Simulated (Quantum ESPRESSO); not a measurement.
# Energy mapping worked by hand: GdSe

Aim: get Heisenberg couplings of GdSe from the energies of collinear orders, with pencil and paper, and test them on an order left out of the fit.

Program: Quantum ESPRESSO 7.5. Level of theory: PBE with U = 6 eV on Gd f (atomic projectors); plane waves with SSSP 1.3 efficiency PBE potentials, no spin-orbit coupling. Results are calculated unless marked as measured.

### Step 1. Starting point

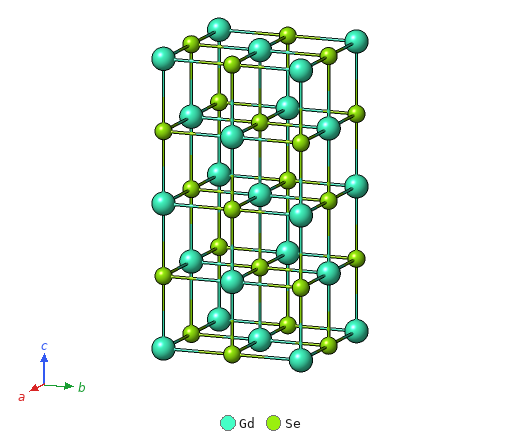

Start, viewed slightly off an axis; gadolinium teal, selenium green. 1×1×2 cells are drawn. This picture shows the conventional cell, with its axes. Some periodic images of atoms are drawn too.

As a file:

```cif
data_structure
_symmetry_space_group_name_H-M 'P 1'
_symmetry_Int_Tables_number 1
_cell_length_a 4.0807
_cell_length_b 4.0807
_cell_length_c 4.0807
_cell_angle_alpha 60.000
_cell_angle_beta 60.000
_cell_angle_gamma 60.000
_cell_volume 48.05
loop_
_atom_site_label
_atom_site_type_symbol
_atom_site_fract_x
_atom_site_fract_y
_atom_site_fract_z
_atom_site_occupancy
Gd1 Gd 0.00000 0.00000 0.00000 1
Se2 Se 0.50000 0.50000 0.50000 1
```

The cell comes from the Crystallography Open Database.

### Step 2. The parallel order

All energies count from this run.

Input file pw.in:

```
&CONTROL
  calculation = 'scf'
  prefix = 'pwscf'
  outdir = './tmp'
  pseudo_dir = './pseudo'
  disk_io = 'nowf'
/
&SYSTEM
  ibrav = 0
  celldm(1) = 8
  nat = 2
  ntyp = 2
  ecutwfc = 50
  ecutrho = 400
  nbnd = 22
  occupations = 'smearing'
  smearing = 'fd'
  degauss = 0.00367493
  nspin = 2
  starting_magnetization(1) = 0.3889
  starting_magnetization(2) = 0
/
&ELECTRONS
  conv_thr = 4d-09
  electron_maxstep = 150
  mixing_beta = 0.3
/
ATOMIC_SPECIES
Gd    157.2500 Gd.paw.z_18.atompaw.wentzcovitch.v1.2.upf
Se     78.9710 Se_pbe_v1.uspp.F.UPF
CELL_PARAMETERS alat
   0.0000000000000    0.6816005915760    0.6816005915760
   0.6816005915760    0.0000000000000    0.6816005915760
   0.6816005915760    0.6816005915760    0.0000000000000
ATOMIC_POSITIONS crystal
Gd      0.0000000000    0.0000000000    0.0000000000
Se      0.5000000000    0.5000000000    0.5000000000
K_POINTS automatic
8 8 8 0 0 0
HUBBARD {atomic}
U Gd-4f 6.0000
```

The run is started by

```
$ OMP_NUM_THREADS=1 mpirun -n 4 pw.x -nk 4 -in pw.in > pw.out
```

Log:

```text
Program PWSCF v.7.5 starts
     [... lines left out ...]
     number of atoms/cell      =            2
     [... lines left out ...]
     number of electrons       =        24.00
     number of Kohn-Sham states=           22
     kinetic-energy cutoff     =      50.0000  Ry
     charge density cutoff     =     400.0000  Ry
     scf convergence threshold =      4.0E-09
     [... lines left out ...]
     48 Sym. Ops., with inversion, found
     [... lines left out ...]
     number of k points=    29  Fermi-Dirac smearing, width (Ry)=  0.0037
     [... lines left out ...]
     iteration # 11     ecut=    50.00 Ry     beta= 0.30
     [... lines left out ...]
     Magnetic moment per site  (integrated on atomic sphere of radius R)
     atom   1 (R=0.281)  charge= 15.3734  magn=  7.0928
     atom   2 (R=0.281)  charge=  4.8871  magn= -0.0365
     [... lines left out ...]
     Tr[ns(  1)] (up, down, total) =   7.01038  0.03760  7.04798
     [... lines left out ...]
     the Fermi energy is    13.3465 ev
!    total energy              =    -727.84925601 Ry
     estimated scf accuracy    <          7.7E-10 Ry
     smearing contrib. (-TS)   =      -0.00052605 Ry
     [... lines left out ...]
     total magnetization       =     7.27 Bohr mag/cell
     absolute magnetization    =     7.34 Bohr mag/cell
     convergence has been achieved in  11 iterations
   JOB DONE.
```

Run time: 19 s. Hardware: 4 MPI ranks of Intel Xeon 6975P-C (Granite Rapids), shared host; peak memory 0.6 GiB.

Spin moment in the atom's sphere by atom:

| atom | spin moment in the atom's sphere (μB) |
| --- | --- |
| Gd1 | 7.09 |
| Se2 | -0.04 |

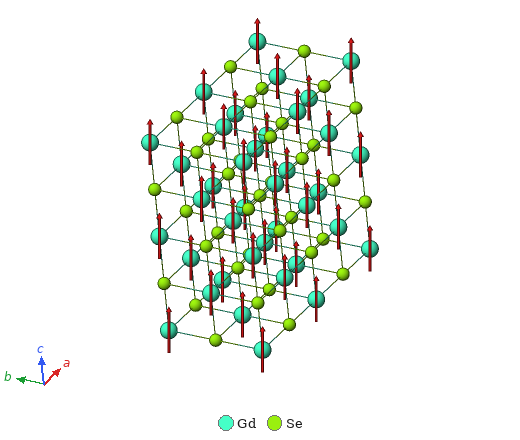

Spin moment in the atom's sphere as arrows, the longest 7.09 μB. Up and down stand for the sign. Arrows give size and sign along the axis of quantisation, drawn up and down the page. 2×1×2 conventional cells are drawn. Some periodic images of atoms are drawn too.

Numbers from this step:

```yaml
smearing_term_ts: 0.007157 eV
magnetization: 7.266 μB
absolute_magnetization: 7.344 μB
final_state: ferromagnetic
```

### Step 3. The orders used for the fit

The other orders were run with the same settings, on meshes that hold the same points. Free energies are divided by the number of Gd atoms; q is in fractions of the reciprocal vectors of the first run's cell.

| order | atoms | mesh | free energy (eV) | eV per Gd | largest moment (μB) |
| --- | --- | --- | --- | --- | --- |
| F + | 2 | 8×8×8 | -9902.8936 | -9902.8936 | 7.09 |
| AF q=(0,0,1/2) +- | 4 | 8×8×4 | -19805.8231 | -9902.9116 | 7.12 |

### Step 4. Counting neighbours

With E = −Σ J e_i·e_j over ordered pairs of unit vectors, turning a neighbour from parallel to opposed costs 2J a Gd atom. So an order lies 2 Σ n J over the parallel one, n being the opposed neighbours in each shell.

| shell | distance (Å) | neighbours | opposed in AF q=(0,0,1/2) +- | opposed in AF q=(0,1/2,1/2) +- |
| --- | --- | --- | --- | --- |
| J1 | 4.08 | 12 | 6 | 8 |
| J2 | 5.77 | 6 | 6 | 0 |

Only J1 is kept, as an effective coupling that takes up all reversed shells.

### Step 5. Solving

```
2 × 6 × J1 = -18.0 meV    (AF q=(0,0,1/2) +-)
J1 = -1.50 meV
```

### Step 6. The test

The couplings now give the orders that were left out:

```
2 × 8 × (-1.50) = -24.0 meV    (AF q=(0,1/2,1/2) +-)
```

The runs themselves:

| order | atoms | mesh | free energy (eV) | eV per Gd | largest moment (μB) | over the parallel order (meV) | foretold (meV) |
| --- | --- | --- | --- | --- | --- | --- | --- |
| AF q=(0,1/2,1/2) +- | 4 | 8×4×8 | -19805.7790 | -9902.8895 | 7.07 | +4.1 | -24.0 |

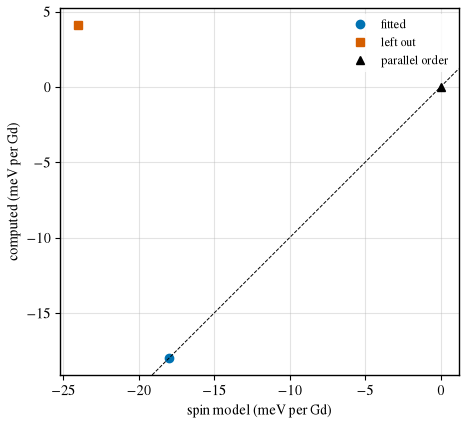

Computed energies of the orders against the model; the dashed line marks agreement.

### Step 7. One more shell

One way to take up the miss is the next shell. Both differences then fix both couplings, and no order is left for a test.

```
2 × 6 × J1 + 2 × 6 × J2 = -18.0 meV    (AF q=(0,0,1/2) +-)
2 × 8 × J1 = +4.1 meV    (AF q=(0,1/2,1/2) +-)
J1 = +0.26 meV
J2 = -1.76 meV
```

### Step 8. Outcome

```json
{
 "effective J1 (Gd–Gd at 4.08 Å)": "-1.5 meV",
 "largest miss on the orders left out": "28 meV",
 "J1 with two shells": "0.26 meV",
 "J2 with two shells": "-1.76 meV"
}
```

**Reading.** The model misses the order left out by 28 meV, 156 % of the largest energy difference, so it fails: these couplings alone don't describe the crystal. With the next shell added the couplings are J1 = +0.26 and J2 = -1.76 meV, untested. The largest moment changes by 0.67 % between the orders. Shells that were dropped are folded into the couplings or show in the miss. The 4f shell is half filled, so the spin-only picture is fair.

[Logs and program files are shortened in this print: banners, set-up blocks, solver, clock and traceback lines can be left out without a mark of their own.]

[Logs are printed without paths, hosts, clocks, repeated set-up lines and the standing remarks that a program may print on its own settings, such as how far it seeks lower states.]

[Hosts, paths, dates, database ids (printed as entryN), source tags and the programs' standing remarks are cut or masked in the printed files.]

[Where a cell is said to come from a database of computed structures, the database is the Materials Project.]
